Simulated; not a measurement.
# SrFeO₃: spin-wave dispersion

SrFeO₃, cubic, space group Pm3̄m (No. 221), a = 3.829 Å. Magnons computed with PBEsol with a Hubbard term (U − J = 4.5 eV on Fe, a chosen value on which the result depends), from exchange couplings between the atomic moments.

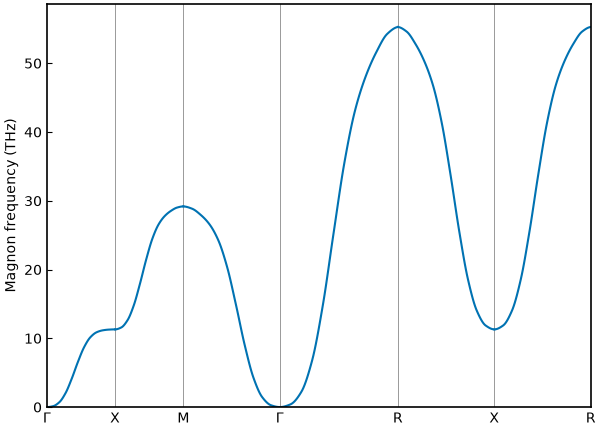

The order computed is ferromagnetic, with moments of 3.39 μB on Fe. Of the magnetic orders that were compared for this material it has the lowest energy; the real crystal may still order differently. The one branch reaches up to 55.28 THz, at R. From Γ towards X the energy starts as the square of the wavevector, as it should in a ferromagnet. Spin–orbit coupling, which would open a small gap at Γ, and the damping by electron–hole excitations are left out. In a metal that damping can wash out the upper part of the spectrum.

Cost of the run (SCF, exchange couplings and bands, from a saved state, PBEsol+U, spin-polarised, SrFeO3, 5 atoms, k-mesh 8×8×8, cutoff 420 eV): 49 s of wall time on 4 threads of Arm Neoverse V1, shared host. The earlier runs whose files it reads are not counted.
